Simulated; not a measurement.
**MnCO3 (Rhodochrosite): the g tensor from first principles**

What g values does MnCO3 (Rhodochrosite) have, along which axes, and how far do they hang on the level of theory?

Calculated with an electronic-structure code; DFT, PBE+U, plane-wave PAW, PAW set soft_2, collinear spin, scalar-relativistic.

**1. Set-up**

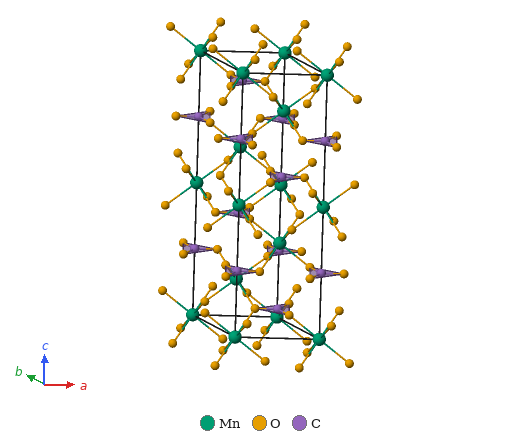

The starting structure, seen slightly off an axis (manganese teal, oxygen orange, carbon purple). This picture shows the conventional cell, with its axes. Some periodic images of atoms are drawn too.

The structure is an entry of the Crystallography Open Database.

The 2 Mn moments of the cell that is run start parallel. In a paramagnet exchange averages the ions' tensors into one line, which the cell's tensor stands for; it tells nothing where the spins pair up instead.

**2. Parallel moments first**

Parallel moments are the state that a strong field would give, and the simplest one in which the ions' g tensors add up.

input.yaml

```yaml
crystal:
  lattice:
    - [2.3865, 1.3778464174, 5.214]
    - [-2.3865, 1.3778464174, 5.214]
    - [0.0, -2.7556928348, 5.214]
  atoms:
    - { symbol: Mn, position: [0.5, 0.5, 0.5], spin: 5.0 }
    - { symbol: Mn, position: [0.0, 0.0, 0.0], spin: 5.0 }
    - { symbol: O, position: [0.0195, 0.75, 0.4805] }
    - { symbol: O, position: [0.75, 0.4805, 0.0195] }
    - { symbol: O, position: [0.4805, 0.0195, 0.75] }
    - { symbol: O, position: [0.9805, 0.25, 0.5195] }
    - { symbol: O, position: [0.25, 0.5195, 0.9805] }
    - { symbol: O, position: [0.5195, 0.9805, 0.25] }
    - { symbol: C, position: [0.75, 0.75, 0.75] }
    - { symbol: C, position: [0.25, 0.25, 0.25] }
magnetization:
  spin_polarized: true
kpoints:
  mp_grid: { grid: [5, 5, 5] }
scf:
  lower_state_search: "off"
  occupations: { method: fermi_dirac, width: 0.01 }
hamiltonian:
  xc: pbe
  hubbard: [{ species: Mn, l: d, u_eff: 4 }]
output:
  efg:
    contact_densities: true
    quadrupole_moments_barn: { Mn: 0.33, O: -0.02558 }
  forces: true
  eigenstates:
    nscf_kmesh: { grid: [5, 5, 5] }
    top_band: c44
    magnetocrystalline_anisotropy:
      directions:
# [... lines on directions and stored grids left out ...]
```

The run is started by

```
dft run input.yaml --threads 2 --pin off --max-ram 5120MiB --backend cpu --events-out ev --progress --plain --runs-dir out
```

Numbers of over 12 decimals in the logs are rounded to 6 here.

The program printed:

```text
[...]
Engine: dft, aarch64-unknown-linux-gnu
Pseudopotentials: kind: paw
Pseudopotential: Mn, paw, valence charge 15, recommended cutoff 420 eV (normal), Mn.paw
Pseudopotential: O, paw, valence charge 6, recommended cutoff 420 eV (normal), O.paw
Pseudopotential: C, paw, valence charge 4, recommended cutoff 420 eV (normal), C.paw
Functional definition: PBE
  parameter kappa = 0.804
  parameter beta = 0.066725
  exchange = pbe_x(kappa = kappa, mu = beta*pi^2/3)
  correlation = pbe_c(beta = beta)
Crystal: 10 atoms, lattice volume = 102.869 Å³
Basis set: ecut = 420 eV, 1979 PW (Γ), exchange–correlation on 80×80×80 points (8 copies of the dense FFT grid, shifted against one another)
Bands: 52, of which v1, the nominal top of the filled ones, is band 37 counted from 1 (36 counted from 0)
Symmetry: 12 space group operations
Space group: R-3c (ITA 167), of the structure as read, at distance tolerance 4.7e-5 Å
[...]
atom  10  C     -0.00000000    -0.00000000    -0.00000000
  max |Σ_I F_I| component: 5.55e-17 eV/Å
--- PAW observables at the nuclei: V_zz in 10²¹ V/m², potentials from the cell's mean, atoms counted from 1 ---
  atom   1  Mn V_zz =    -1.336175   η = 0.0000   by run symmetry: allowed   C_q = -10.6618 MHz
            electrostatic potential = -3027.363694 V   contact ρ = 87776.219719 e/Å³   contact ρ_s (e/Å³): all electrons -4.575507, valence +5.239831
  atom   2  Mn V_zz =    -1.336175   η = 0.0000   by run symmetry: allowed   C_q = -10.6618 MHz
            electrostatic potential = -3027.363694 V   contact ρ = 87776.219719 e/Å³   contact ρ_s (e/Å³): all electrons -4.575507, valence +5.239831
[...]
--- Band table (eV; the first three rows and the last of 38) ---
[...]
Occupation matrices written to <dir>
Error: eigenstates: no magnetocrystalline anisotropy is made: a magnetisation across the run's, or on a Hubbard shell a current within its spins, of those that the spin–orbit coupling raises, lowers the energy: the state is no minimum against it. The table stands
[key lines of the parts left out:]
SCF converged after 12 iterations
Magnetization: 10.0000 μB (42.0000 up, 32.0000 down)
Free energy (F): -11702.431495 eV
Fermi energy:    9.322061 eV
```

Wall time 73 s (2 threads of Arm Neoverse V2, shared host); peak memory 0.62 GiB.

The cell carries 10.00 μB, but the spin-orbit pass declined: the parallel state is no minimum against a turn of the moments, as in an antiferromagnet. The run is repeated with a compensated pattern of the same cell; there g counts the ions' own orbital moments, each along its spin, and leaves out the ligands' share.

**3. The main run**

One collinear run gives the spin density, also at the nuclei; a second pass then couples the two spin channels by spin-orbit coupling for several directions of the moment, which gives orbital moments and direction energies. U = 4 eV on Mn is meant to offset the tendency of semilocal functionals to spread the spin.

input.yaml: that of step 2 with these lines changed.

```diff
@@ -7,3 +7,3 @@
     - { symbol: Mn, position: [0.5, 0.5, 0.5], spin: 5.0 }
-    - { symbol: Mn, position: [0.0, 0.0, 0.0], spin: 5.0 }
+    - { symbol: Mn, position: [0.0, 0.0, 0.0], spin: -5.0 }
     - { symbol: O, position: [0.0195, 0.75, 0.4805] }
```

The program printed:

```text
[...]
Crystal: 10 atoms, lattice volume = 102.869 Å³
Basis set: ecut = 420 eV, 1979 PW (Γ), exchange–correlation on 80×80×80 points (8 copies of the dense FFT grid, shifted against one another)
Bands: 52, of which v1, the nominal top of the filled ones, is band 37 counted from 1 (36 counted from 0)
Symmetry: 6 space group operations
[...]
k-points: 23 of 125
[...]
Starting moments: Σ|m| = 10 μB on 2 of 10 sites
Starting magnetic order: altermagnet, g-wave, bulk spin-momentum locking; spin-degenerate planes through Γ normal to [0 1 -1], [1 -1 0], [1 0 -1] of the run's lattice
[...]
SCF iter   1: F=—  HF=-11715.139607 eV  |F-HF|=—  |Δ(HF+E_count)|=         —  Δρ=1.51e-1 (↑1.51e-1 ↓1.51e-1)  dr2=9.54e1  dr2_m=2.04e0  M=0.000 μB ∫|m|=7.143 μB  β_m=0.30  ethr=3.10e-3  ⟨swp⟩=6.0  Hψ=8712  notcnv=0  defer=76
[...]
SCF iter  12: F=-11702.457210 eV  HF=-11702.457210 eV  |F-HF|=5.53e-9  |Δ(HF+E_count)|=   1.50e-7  Δρ=1.10e-6 (↑1.10e-6 ↓1.10e-6)  dr2=3.10e-9  dr2_m=2.57e-10  M=0.000 μB ∫|m|=9.736 μB  ethr=1.35e-10  ⟨swp⟩=14.7  Hψ=12728  notcnv=0
SCF 1 converged in 12 iterations: F = -11702.457210 eV  dr2 = 3.10e-9
[...]
NSCF: frozen V_eff on 23 k-points
Magnetocrystalline anisotropy: 0 of 23 k-points coupled
Magnetocrystalline anisotropy: 23 of 23 k-points coupled
SCF converged after 12 iterations
Magnetization: 0.0000 μB (37.0000 up, 37.0000 down)
Absolute magnetization: 9.7381 μB (∫|ρ↑−ρ↓|, with the PAW one-centre terms)
[...]
Per-site moments (μB) at R_I (Å): [(4.277461, 0.904491), (-4.277461, 0.904491), (-1.4571206573123583e-10, 0.530608), (-1.4571209626661843e-10, 0.530608), (-1.457122177133666e-10, 0.530608), (-1.457120805537855e-10, 0.530608), (-1.4571212330341163e-10, 0.530608), (-1.4571226643594497e-10, 0.530608), (1.5271823267491723e-9, 0.530608), (1.5271823357999658e-9, 0.530608)]
Free energy (F): -11702.457210 eV
[...]
Internal energy: -11702.457210 eV  (E = F + TS)
E sigma→0 (E₀):  -11702.457210 eV
Fermi energy:    9.120727 eV
[...]
--- Forces (eV/Å), atoms counted from 1 ---
  atom   1  Mn     0.00000000     0.00000000    -0.00000000
  atom   2  Mn    -0.00000000     0.00000000    -0.00000000
  atom   3  O      0.14246863     0.24676288     0.00000002
  atom   4  O      0.14246861    -0.24676289     0.00000002
  atom   5  O     -0.28493723     0.00000001     0.00000002
  atom   6  O     -0.14246863    -0.24676288    -0.00000002
  atom   7  O     -0.14246861     0.24676289    -0.00000002
  atom   8  O      0.28493723    -0.00000001    -0.00000002
  atom   9  C      0.00000000     0.00000000    -0.00000000
  atom  10  C     -0.00000000    -0.00000000     0.00000000
  max |Σ_I F_I| component: 1.24e-17 eV/Å
[...]
atom   1  Mn V_zz =    -1.343753   η = 0.0000   by run symmetry: allowed   C_q = -10.7223 MHz
[...]
atom   2  Mn V_zz =    -1.343753   η = 0.0000   by run symmetry: allowed   C_q = -10.7223 MHz
[...]
atom   7  O  V_zz =   +11.720435   η = 0.9710   by run symmetry: allowed   C_q = -7.2493 MHz
[...]
atom   8  O  V_zz =   +11.720435   η = 0.9710   by run symmetry: allowed   C_q = -7.2493 MHz
[...]
atom   9  C  V_zz =    +2.410834   η = 0.0000   by run symmetry: allowed
[...]
atom  10  C  V_zz =    +2.410834   η = 0.0000   by run symmetry: allowed
[...]
--- Band table (eV; the first three rows and the last of 46) ---
[...]
Occupation matrices written to <dir>
```

The job ended after 78 s (2 threads; peak memory 0.61 GiB; 2.6 min of CPU time).

The moments cancel in the cell; S = 5/2 on each ion. Mn (atom 1) has 6 O at 2.19 Å round it and 4.28 μB in its sphere.

The spin-orbit pass by direction; the orbital moments are those of the ions, each taken along its own spin and added:

```csv
direction,energy (meV),orbital moment (μB),on atom 2 (μB)
[1 0 0],0.0000,-0.0002,-0.0001
[0 1 0],0.0000,-0.0002,-0.0001
[0 0 1],-0.0244,-0.0005,-0.0003
[1 1 0],0.0000,-0.0002,-0.0001
[1 0 1],-0.0121,-0.0004,-0.0002
[0 1 1],-0.0121,-0.0004,-0.0002
[1 1 1],-0.0080,-0.0003,-0.0001
```

With g(n) = 2.0023 + L(n)/S, L and S summed over the cell's ions (S = 5), fitted to a symmetric tensor and averaged over the point group, the principal values are:

g = 2.0023, isotropic.

The direction energies per ion, fitted to a tensor and divided by S(S − 1/2), give D = -591 MHz.

Contact couplings, A_iso = (4μ₀/3h) μB g_N μN ρ_s(0)/2S, with the ion's S:

```csv
atom,nucleus,atoms with this value,A_iso (MHz)
1,⁵⁵Mn,2,-157.3
```

The ion's own value rests on core polarisation and comes out too small in this program at this level.

**4. Cost against result**

No level is known beforehand to be right for these quantities, so the functional, U, numerical settings and the datasets are varied. All functionals run on PAW datasets made for PBE.

Times are on 2 threads of Arm Neoverse V2, shared host.

```csv
run,mesh,time,moment (μB),g₁,g₂,g₃,D (MHz),A_iso ⁵⁵Mn (MHz)
PBE+U Mn 4 eV,5×5×5,73 s,5.00,-,-,-,-,-149.7
"PBE+U Mn 4 eV, antiparallel",5×5×5,78 s,4.28 (sphere),2.0022,2.0023,2.0023,-591,-157.3
"PBE, antiparallel",5×5×5,78 s,4.17 (sphere),2.0025,2.0026,2.0026,-826,-156.8
"PBE+U Mn 2 eV, antiparallel",5×5×5,81 s,4.24 (sphere),2.0023,2.0024,2.0024,-649,-157.5
"PBE+U Mn 4 eV, cutoff 350 eV, antiparallel",5×5×5,76 s,4.28 (sphere),2.0022,2.0023,2.0023,-585,-157.6
"PBEsol+U Mn 4 eV, antiparallel",5×5×5,80 s,4.27 (sphere),2.0022,2.0023,2.0023,-598,-159.4
"PBE+U Mn 4 eV, JTH datasets, antiparallel",5×5×5,98 s,4.28 (sphere),2.0020,2.0021,2.0021,-629,-153.9
```

**5. A poor choice and what it does**

One setting is now spoilt on purpose, to see whether the program objects and how far the results move.

input.yaml: that of step 3 with these lines changed.

```diff
@@ -33,3 +33,3 @@
     nscf_kmesh: { grid: [5, 5, 5] }
-    top_band: c44
+    top_band: c8
     magnetocrystalline_anisotropy:
```

The program printed:

```text
[...]
[... 10 set-up lines as in the run before ...]
Crystal: 10 atoms, lattice volume = 102.869 Å³
Basis set: ecut = 420 eV, 1979 PW (Γ), exchange–correlation on 80×80×80 points (8 copies of the dense FFT grid, shifted against one another)
Bands: 52, of which v1, the nominal top of the filled ones, is band 37 counted from 1 (36 counted from 0)
[... 1 set-up line as in the run before ...]
Space group: R-3 (ITA 148), of the structure as read, at distance tolerance 4.7e-5 Å
[...]
atom   1  Mn V_zz =    -1.343753   η = 0.0000   by run symmetry: allowed   C_q = -10.7223 MHz
            electrostatic potential = -3027.366265 V   contact ρ = 87776.140181 e/Å³   contact ρ_s (e/Å³): all electrons -4.805897, valence +4.996309
  atom   2  Mn V_zz =    -1.343753   η = 0.0000   by run symmetry: allowed   C_q = -10.7223 MHz
            electrostatic potential = -3027.366263 V   contact ρ = 87776.140180 e/Å³   contact ρ_s (e/Å³): all electrons +4.805897, valence -4.996309
[...]
atom  10  C  V_zz =    +2.410834   η = 0.0000   by run symmetry: allowed
            electrostatic potential = -410.587105 V   contact ρ = 867.172096 e/Å³   contact ρ_s (e/Å³): all electrons +0.000000, valence +0.000000
--- Band table (eV; the first three rows and the last of 46) ---
[...]
Occupation matrices written to <dir>
Error: eigenstates: no magnetocrystalline anisotropy is made: the bands end 4.1 eV over the Fermi level, and the spin–orbit coupling is known for bands that end 20 eV over it or higher: raise output.eigenstates.top_band. The table stands
[key lines of the parts left out:]
SCF converged after 12 iterations
Magnetization: 0.0000 μB (37.0000 up, 37.0000 down)
Free energy (F): -11702.457210 eV
Fermi energy:    9.120727 eV
```

It took 16 s on 2 threads; peak memory 0.61 GiB.

The run ended with the error above. The fault: the empty bands end far under 20 eV over the Fermi level. The fix: ask for empty bands up to 20 eV above the Fermi level.

**6. Outcome**

```
spin                : S = 5/2 on Mn (as for Mn²⁺ high-spin d⁵), 6 O at 2.19 Å
g                   : 2.0023 (mean; the three values lie within 0.0002)
D                   : -591 MHz
A_iso on Mn, atom 1 : -157.3 MHz (⁵⁵Mn)
```

In words: As a paramagnet of local spins, MnCO3 (Rhodochrosite) has S = 5/2 on each ion and g = 2.0023 (mean; the three values lie within 0.0002), with D = -591 MHz (PBE+U Mn 4 eV); the run puts the contact coupling on Mn at -157 MHz. The shift from the free-electron value is small, as for a half-filled shell without orbital momentum. D < 0: the spin prefers the main axis. The mean g shift is +0.000 at U = 0 eV, +0.000 at U = 2 eV and -0.000 at U = 4 eV. The run with cutoff 350 eV moves g by less than 0.0001. Over the levels the principal g values move by up to 0.0004. Other datasets (JTH, at their own cutoff of 1380 eV) move it by 0.0002. Over the levels whose D holds up it spans -826 MHz to -591 MHz. The ion's coupling is -150 MHz with parallel and -157 MHz with antiparallel moments. The difference is the field sent by the neighbours, and the disordered paramagnet lies between. Orbital moments are counted in the atomic spheres alone. The contact coupling of a d ion comes from core polarisation, which the runs underestimate, at times by more than half, by the functional and perhaps by the program's treatment of the core; the orbital part of the hyperfine coupling isn't included. In a concentrated magnet the direction energies also hold anisotropic exchange, and the dipolar anisotropy, which can be as large as this, is left out, so the crystal's easy axis can differ.

[Logs are printed without paths, hosts, clocks, repeated set-up lines and the standing remarks that a program may print on its own settings, such as how far it seeks lower states.]

[Hosts, paths, dates, database ids (printed as entryN), source tags and the programs' standing remarks are cut or masked in the printed files.]

[A later check with an all-electron program, on Mn²⁺ in one crystal, gave about the same coupling, so for Mn the shortfall against experiment is probably not the program's treatment of the core; other ions were not checked so.]
